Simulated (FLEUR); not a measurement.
# FeP: which magnetic order is lowest

A self-consistent run ends on one state, which hangs on the start. Several orders of FeP are started in FLEUR and their energies compared.

Calculated with FLEUR MaX-R8.1; PBE; all-electron FLAPW, Dirac cores, scalar-relativistic bands.

**What experiment says.**

“Anisotropic hyperfine interactions in FeP studied by 57Fe Mossbauer spectroscopy and 31P NMR” (2015, arxiv:1509.06953) quotes from earlier work for FeP, MnP-type orthorhombic, helimagnetic (earlier literature work): moment (Fe1 moment in the two-site helical model) 0.37 μB [literature value from one of two magnetic models that the neutron data could not …].

### Step 1. Starting point

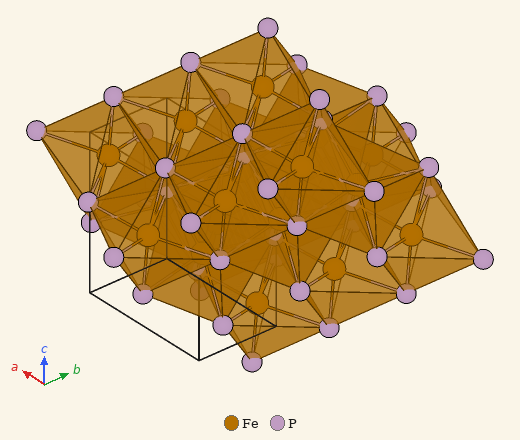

The cell as given, from a free direction (iron orange, phosphorus pink). 1×3×1 cells are drawn. Some periodic images of atoms are drawn too.

As a file:

```xyz
8
Lattice="5.1870 0.0000 0.0000 0.0000 3.0930 0.0000 0.0000 0.0000 5.7930" Properties=species:S:1:pos:R:3 pbc="T T T"
Fe    5.1611    2.3197    1.1586
Fe    0.0259    0.7732    4.6344
Fe    2.6194    0.7732    4.0551
Fe    2.5676    2.3197    1.7379
P     4.2015    2.3197    3.3020
P     0.9855    0.7732    2.4910
P     3.5790    0.7732    0.4055
P     1.6080    2.3197    5.3875
```

### Step 2. Start 1: ferro ++++

The parallel start comes first: it shows whether parallel moments hold.

inpgen writes inp.xml from crystal.txt; cutoffs, mixing, functional, smearing and local orbitals are then set in the file. The k list default-1 (kpts.xml, not shown) is a Γ-centred 8×12×6 mesh; where the ranks do not divide the number of points, some are split in two of half the weight.

The input, inp.xml:

```
<?xml version="1.0" encoding="UTF-8" standalone="no"?>
<fleurInput fleurInputVersion="0.39">
   <comment>
      FeP
   </comment>
   <calculationSetup>
      <cutoffs Kmax="4.4" Gmax="13.2" GmaxXC="13.2" numbands="0"/>
      <scfLoop itmax="90" minDistance="0.00002" maxIterBroyd="15" imix="Anderson" alpha="0.05" precondParam="0.0" spinf="2.0" sdNocoIR="T"/>
      <coreElectrons ctail="T" frcor="F" kcrel="0" coretail_lmax="0"/>
      <xcFunctional name="pbe" relativisticCorrections="F"/>
      <magnetism jspins="2"/>
      <soc l_soc="F" theta="0.0" phi="0.0" spav="F"/>
      <expertModes spex="0" secvar="F"/>
      <geometryOptimization l_f="F" forcealpha="1.0" forcemix="BFGS" epsdisp="0.00001" epsforce="0.00001"/>
      <ldaU l_linMix="F" mixParam="0.05" spinf="1.0"/>
   </calculationSetup>
   <cell>
      <bzIntegration valenceElectrons="84.0" mode="hist" fermiSmearingEnergy="0.00183747">
         <kPointListSelection listName="default-1"/>
         <xi:include xmlns:xi="http://www.w3.org/2001/XInclude" href="kpts.xml"> </xi:include>
      </bzIntegration>
      <xi:include xmlns:xi="http://www.w3.org/2001/XInclude" href="sym.xml"> </xi:include>
      <bulkLattice scale="1.0">
         <bravaisMatrix>
            <row-1>    9.8020094083002007     0.0000000000000000     0.0000000000000000</row-1>
            <row-2>    0.0000000000000000     5.8449229033877996     0.0000000000000000</row-2>
            <row-3>    0.0000000000000000     0.0000000000000000    10.9471834398077998</row-3>
         </bravaisMatrix>
      </bulkLattice>
   </cell>
   <atomSpecies>
      <species name="Iron (Fe) 2.800" element="Fe" atomicNumber="26">
         <mtSphere radius="2.45" gridPoints="811" logIncrement="0.015"/>
         <atomicCutoffs lmax="10" lnonsphr="8"/>
         <electronConfig flipSpins="F">
            <coreConfig>(1s1/2) (2s1/2) (2p1/2) (2p3/2)</coreConfig>
            <valenceConfig>(3s1/2) (3p1/2) (3p3/2) (4s1/2) (3d3/2) (3d5/2)</valenceConfig>
            <stateOccupation state="(3d3/2)" spinUp="1.4" spinDown="1.0"/>
            <stateOccupation state="(3d5/2)" spinUp="3.0" spinDown="0.6"/>
         </electronConfig>
         <energyParameters s="4" p="4" d="3" f="4"/>
         <lo type="SCLO" l="0" n="3" eDeriv="0"/>
         <lo type="SCLO" l="1" n="3" eDeriv="0"/>
      </species>
      <species name="Phosphorous (P)" element="P" atomicNumber="15">
         <mtSphere radius="1.65" gridPoints="547" logIncrement="0.021"/>
         <atomicCutoffs lmax="6" lnonsphr="4"/>
         <electronConfig flipSpins="F">
            <coreConfig>(1s1/2) (2s1/2) (2p1/2) (2p3/2)</coreConfig>
            <valenceConfig>(3s1/2) (3p1/2) (3p3/2)</valenceConfig>
            <stateOccupation state="(3p1/2)" spinUp="0.500000" spinDown="0.500000"/>
            <stateOccupation state="(3p3/2)" spinUp="1.000000" spinDown="1.000000"/>
         </electronConfig>
         <energyParameters s="3" p="3" d="3" f="4"/>
      </species>
   </atomSpecies>
   <atomGroups>
      <atomGroup species="Iron (Fe) 2.800">
         <relPos label="                   1">-.0050000000 -1.000/4.000 1.000/5.000</relPos>
         <relPos label="                   2">.0050000000 1.000/4.000 -1.000/5.000</relPos>
         <relPos label="                   3">-.4950000000 1.000/4.000 -3.000/10.000</relPos>
         <relPos label="                   4">.4950000000 -1.000/4.000 3.000/10.000</relPos>
         <force calculate="T" relaxXYZ="TTT"/>
      </atomGroup>
      <atomGroup species="Phosphorous (P)">
         <relPos label="                   5">-.1900000000 -1.000/4.000 -.4300000000</relPos>
         <relPos label="                   6">.1900000000 1.000/4.000 .4300000000</relPos>
         <relPos label="                   7">-.3100000000 1.000/4.000 .0700000000</relPos>
         <relPos label="                   8">.3100000000 -1.000/4.000 -.0700000000</relPos>
         <force calculate="T" relaxXYZ="TTT"/>
      </atomGroup>
   </atomGroups>
   <output dos="F" band="F" slice="F">
      <bandDOS minEnergy="-.5*Htr" maxEnergy="0.5*Htr" sigma="0.015" storeEVData="T"/>
      <plotting iplot="0" polar="F">
         <plot TwoD="T" vec1="  1.0  0.0  0.0" vec2="  0.0  1.0  0.0" vec3="  0.0  0.0  1.0" zero="  0.0  0.0  0.0" file="plot"/>
      </plotting>
      <moessbauerParams electricFieldGradient="F" isomerShift="F" coreHyperfine="F" valenceHyperfine="F"/>
   </output>
</fleurInput>
```

The input, crystal.txt:

```
FeP
&input film=F cartesian=F /
5.18700000000  0.00000000000  0.00000000000
0.00000000000  3.09300000000  0.00000000000
0.00000000000  0.00000000000  5.79300000000
1.8897261246
1.0 1.0 1.0

8
26 0.99500000000  0.75000000000  0.20000000000 : 2.800
26 0.00500000000  0.25000000000  0.80000000000 : 2.800
26 0.50500000000  0.25000000000  0.70000000000 : 2.800
26 0.49500000000  0.75000000000  0.30000000000 : 2.800
15 0.81000000000  0.75000000000  0.57000000000
15 0.19000000000  0.25000000000  0.43000000000
15 0.69000000000  0.25000000000  0.07000000000
15 0.31000000000  0.75000000000  0.93000000000

&kpt div1=8 div2=12 div3=6 gamma=T /
```

The run is started by

```
$ OMP_NUM_THREADS=1 inpgen -f crystal.txt > inpgen.log  # inp.xml is then edited as shown
$ OMP_NUM_THREADS=1 mpirun -n 8 fleur_MPI > fleur.log
```

What it wrote:

```text
Welcome to FLEUR        (www.flapw.de)
      MaX-Release 8.1          (www.max-centre.eu)

 ========== k-point set info ==========
 Selected k-point list: default-1
 k-point list type: mesh
 0 x 0 x 0
 Number of k points: 144

 ------------Calculation Setup---------------------------
 Number of MPI-tasks      :            8
 Number of PE/node        :            8
 Number of OMP-threads    :            1
 k-points in parallel     :            8
 pe's per k-point         :            1
 No of k-point loops      :           18
 Eigenvalue solver        :       lapack
 Number of basis functions:          972
 Approximate size of matrices (H+S) per k-point:         0.014 GB
 --------------------------------------------------------
 Iteration:     1   Distance:      24.32189691 me/bohr^3
 Iteration:     2   Distance:      23.41529201 me/bohr^3
 Iteration:     3   Distance:      15.99978223 me/bohr^3
 Iteration:     4   Distance:      11.40661923 me/bohr^3
 Iteration:     5   Distance:      11.82813181 me/bohr^3
 Iteration:     6   Distance:       9.60290714 me/bohr^3
 Iteration:     7   Distance:       9.02354511 me/bohr^3
 Iteration:     8   Distance:       8.68726166 me/bohr^3
 Iteration:     9   Distance:       1.93375433 me/bohr^3
 Iteration:    10   Distance:       1.99773698 me/bohr^3
 Iteration:    11   Distance:       0.68353228 me/bohr^3
 Iteration:    12   Distance:       0.68693609 me/bohr^3
 Iteration:    13   Distance:       0.80029079 me/bohr^3
 Iteration:    14   Distance:       0.26459973 me/bohr^3
 Iteration:    15   Distance:       0.18339223 me/bohr^3
 Iteration:    16   Distance:       0.17634520 me/bohr^3
 Iteration:    17   Distance:       0.14096757 me/bohr^3
 Iteration:    18   Distance:       0.03860821 me/bohr^3
 Iteration:    19   Distance:       0.02299990 me/bohr^3
 Iteration:    20   Distance:       0.01406122 me/bohr^3
 Iteration:    21   Distance:       0.00936947 me/bohr^3
 Iteration:    22   Distance:       0.00316747 me/bohr^3
 Iteration:    23   Distance:       0.00483786 me/bohr^3
 Iteration:    24   Distance:       0.00078954 me/bohr^3
 Iteration:    25   Distance:       0.00030385 me/bohr^3
 Iteration:    26   Distance:       0.00021825 me/bohr^3
 Iteration:    27   Distance:       0.00007625 me/bohr^3
 Iteration:    28   Distance:       0.00001022 me/bohr^3

 ********************************************************************
 Run finished successfully
 Stop message:
   all done
 ********************************************************************

--- out.xml (last complete iteration) ---
<iteration numberForCurrentRun="   28" overallNumber="   28">
         <energyParameters units="Htr">
            <atomicEP atomType="1" spin="1" branch="4s" branchLowest="-2.76" branchHighest="1.62" value="0.2328787370"/>
            <atomicEP atomType="1" spin="1" branch="4p" branchLowest="-1.50" branchHighest="2.15" value="0.3598554264"/>
            <atomicEP atomType="1" spin="1" branch="3d" branchLowest="-9.99" branchHighest="0.49" value="0.3652993931"/>
            <atomicEP atomType="1" spin="1" branch="4f" branchLowest="-9.99" branchHighest="3.27" value="0.6687913551"/>
            <loAtomicEP atomType="1" spin="1" branch="3s" branchLowest="-29.42" branchHighest="-2.76" value="-2.7613550885"/>
            <loAtomicEP atomType="1" spin="1" branch="3p" branchLowest="-24.96" branchHighest="-1.50" value="-1.5159954727"/>
            <atomicEP atomType="2" spin="1" branch="3s" branchLowest="-5.76" branchHighest="2.50" value="-0.2696844844"/>
            <atomicEP atomType="2" spin="1" branch="3p" branchLowest="-3.94" branchHighest="3.00" value="-0.1009255425"/>
            <atomicEP atomType="2" spin="1" branch="3d" branchLowest="-9.99" branchHighest="3.13" value="0.0812796161"/>
            <atomicEP atomType="2" spin="1" branch="4f" branchLowest="-9.99" branchHighest="6.80" value="0.2439698046"/>
            <atomicEP atomType="1" spin="2" branch="4s" branchLowest="-2.74" branchHighest="1.64" value="0.2331557415"/>
            <atomicEP atomType="1" spin="2" branch="4p" branchLowest="-1.48" branchHighest="2.17" value="0.3589928774"/>
            <atomicEP atomType="1" spin="2" branch="3d" branchLowest="-9.99" branchHighest="0.51" value="0.3774796657"/>
            <atomicEP atomType="1" spin="2" branch="4f" branchLowest="-9.99" branchHighest="3.28" value="0.6670324440"/>
            <loAtomicEP atomType="1" spin="2" branch="3s" branchLowest="-29.41" branchHighest="-2.74" value="-2.7417368239"/>
            <loAtomicEP atomType="1" spin="2" branch="3p" branchLowest="-24.96" branchHighest="-1.48" value="-1.4968643599"/>
            <atomicEP atomType="2" spin="2" branch="3s" branchLowest="-5.76" branchHighest="2.50" value="-0.2717171125"/>
            <atomicEP atomType="2" spin="2" branch="3p" branchLowest="-3.94" branchHighest="3.00" value="-0.1030161881"/>
            <atomicEP atomType="2" spin="2" branch="3d" branchLowest="-9.99" branchHighest="3.13" value="0.0791675268"/>
            <atomicEP atomType="2" spin="2" branch="4f" branchLowest="-9.99" branchHighest="6.80" value="0.2418545141"/>
         </energyParameters>
         <bandgap value="0.0004665560" units="eV"/>
         <sumValenceSingleParticleEnergies value="-43.5078520703" units="Htr"/>
         <FermiEnergy value="0.4415749468" units="Htr"/>
         <valenceDensity>
            <mtCharges spin="1">
               <mtCharge atomType="1" total="8.1247874" s="1.2226071" p="3.3223144" d="3.5421009" f="0.0296826"/>
               <mtCharge atomType="2" total="0.8420323" s="0.3534737" p="0.4476351" d="0.0386823" f="0.0019829"/>
            </mtCharges>
            <mtCharges spin="2">
               <mtCharge atomType="1" total="7.6525055" s="1.2179891" p="3.3220430" d="3.0740966" f="0.0302155"/>
               <mtCharge atomType="2" total="0.8555861" s="0.3547181" p="0.4579550" d="0.0407586" f="0.0019283"/>
            </mtCharges>
            <spinDependentCharge spin="1" total="42.8609613" interstitial="6.9936825" mtSpheres="35.8672788"/>
            <spinDependentCharge spin="2" total="41.1390387" interstitial="7.1066723" mtSpheres="34.0323664"/>
            <totalCharge value="84.0000000000"/>
         </valenceDensity>
         <coreStates atomType="     1" atomicNumber=" 26" spin="1" kinEnergy="    574.8284980242" eigValSum="   -360.7793642767" lostElectrons=" 0.000000">
            <state n="1" l="0" j="0.5" energy="-256.4549619531" weight="1.0000000000"/>
            <state n="2" l="0" j="0.5" energy="-29.4229524739" weight="1.0000000000"/>
            <state n="2" l="1" j="0.5" energy="-25.2728923103" weight="1.0000000000"/>
            <state n="2" l="1" j="1.5" energy="-24.8142787697" weight="2.0000000000"/>
         </coreStates>
         <coreStates atomType="     1" atomicNumber=" 26" spin="2" kinEnergy="    574.9173838140" eigValSum="   -360.7509306536" lostElectrons=" 0.000000">
            <state n="1" l="0" j="0.5" energy="-256.4549922169" weight="1.0000000000"/>
            <state n="2" l="0" j="0.5" energy="-29.4142559387" weight="1.0000000000"/>
            <state n="2" l="1" j="0.5" energy="-25.2664300736" weight="1.0000000000"/>
            <state n="2" l="1" j="1.5" energy="-24.8076262122" weight="2.0000000000"/>
         </coreStates>
         <coreStates atomType="     2" atomicNumber=" 15" spin="1" kinEnergy="    167.2877217525" eigValSum="    -93.6128236948" lostElectrons=" 0.003758">
            <state n="1" l="0" j="0.5" energy="-75.9682018551" weight="1.0000000000"/>
            <state n="2" l="0" j="0.5" energy="-5.7755780335" weight="1.0000000000"/>
            <state n="2" l="1" j="0.5" energy="-3.9788101129" weight="1.0000000000"/>
            <state n="2" l="1" j="1.5" energy="-3.9451168466" weight="2.0000000000"/>
         </coreStates>
         <coreStates atomType="     2" atomicNumber=" 15" spin="2" kinEnergy="    167.2877840628" eigValSum="    -93.6138618084" lostElectrons=" 0.003761">
            <state n="1" l="0" j="0.5" energy="-75.9683576276" weight="1.0000000000"/>
            <state n="2" l="0" j="0.5" energy="-5.7757606603" weight="1.0000000000"/>
            <state n="2" l="1" j="0.5" energy="-3.9790435720" weight="1.0000000000"/>
            <state n="2" l="1" j="1.5" energy="-3.9453499743" weight="2.0000000000"/>
         </coreStates>
         <allElectronCharges>
            <spinDependentCharge spin="1" total="82.8609613" interstitial="7.0083068" mtSpheres="75.8526545"/>
            <spinDependentCharge spin="2" total="81.1390387" interstitial="7.1213114" mtSpheres="74.0177272"/>
            <totalCharge value="163.9999999613"/>
         </allElectronCharges>
         <magneticMomentsInMTSpheres units="muBohr">
            <globalMagMoment atomType="1" vec="0.00000   0.00000   0.47228"/>
            <localMagMoment atomType="1" vec="0.00000   0.00000   0.47228"/>
            <globalMagMoment atomType="2" vec="0.00000   0.00000  -0.01355"/>
            <localMagMoment atomType="2" vec="0.00000   0.00000  -0.01355"/>
         </magneticMomentsInMTSpheres>
         <moessbauerParams unitsHFF="kG" unitsIS="e/bohr^3" unitsEFG="Htr/bohr^2">
         </moessbauerParams>
         <totalEnergy value="    -6459.7968420158" units="Htr">
            <sumOfEigenvalues value="    -3678.5357738043">
               <coreElectrons value="-3635.0279217340"/>
               <valenceElectrons value="-43.5078520703"/>
            </sumOfEigenvalues>
            <densityCoulombPotentialIntegral value="-9801.5714777213"/>
            <densityEffectivePotentialIntegral value="-10212.4204525340"/>
            <chargeDenXCDenIntegral value="-316.9182094468"/>
            <FockExchangeEnergyValence value="0.0000000000"/>
            <FockExchangeEnergyCore value="0.0000000000"/>
            <atomTypeDependentContributions atomType="1">
               <electronNucleiInteractionDifferentMTs value="6101.7400594160"/>
               <MadelungTerm value="-24.7499850652"/>
            </atomTypeDependentContributions>
            <atomTypeDependentContributions atomType="2">
               <electronNucleiInteractionDifferentMTs value="1590.6723485051"/>
               <MadelungTerm value="-58.8151794516"/>
            </atomTypeDependentContributions>
            <tkbTimesEntropy value="0.0011290881"/>
            <freeEnergy value="-6459.7979711039"/>
            <extrapolationTo0K value="-6459.7974065598"/>
         </totalEnergy>
         <densityConvergence units="me/bohr^3">
            <chargeDensity spin="1" distance="0.0000075599"/>
            <chargeDensity spin="2" distance="0.0000062912"/>
            <overallChargeDensity distance="0.0000102244"/>
            <spinDensity distance="0.0000094298"/>
         </densityConvergence>
      </iteration>
```

It took 15 min on 8 MPI ranks of Arm Neoverse N1, shared host; peak memory 1 GiB.

Spin moment in the muffin-tin sphere by atom:

| atom | spin moment in the muffin-tin sphere (μB) |
| --- | --- |
| Fe1 | 0.472 |
| Fe2 | 0.472 |
| Fe3 | 0.472 |
| Fe4 | 0.472 |
| P5 | -0.014 |
| P6 | -0.014 |
| P7 | -0.014 |
| P8 | -0.014 |

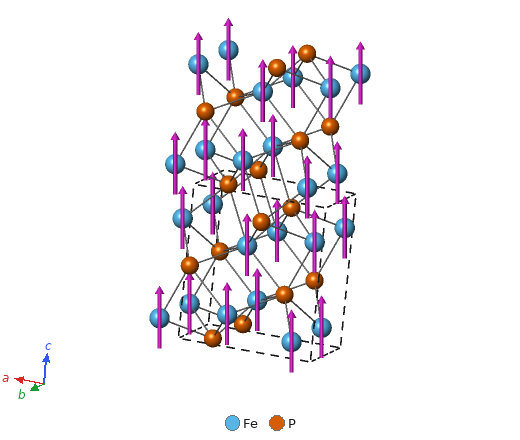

Spin moment in the muffin-tin sphere as arrows, the longest 0.472 μB. Up and down stand for the sign. Arrows give size and sign along the axis of quantisation, drawn up and down the page. 1×2×2 cells are drawn. Some periodic images of atoms are drawn too.

This step gave:

```yaml
free_energy: -175780.0577 eV
program_s_band_gap_on_this_mesh_in_a_metal_only_a_level_spacing: 4.67e-4 eV
net_moment: 1.722 μB
final_state: ferromagnetic
```

After 28 cycles the largest moment stands at 0.472 μB.

(Continued in part 2 of 3.)

[Logs and program files are shortened in this print: banners, set-up blocks, solver, clock and traceback lines can be left out without a mark of their own.]

[Logs are printed without paths, hosts, clocks, repeated set-up lines and the standing remarks that a program may print on its own settings, such as how far it seeks lower states.]

[Hosts, paths, dates, database ids (printed as entryN), source tags and the programs' standing remarks are cut or masked in the printed files.]

[Where a cell is said to come from a database of computed structures, the database is the Materials Project.]
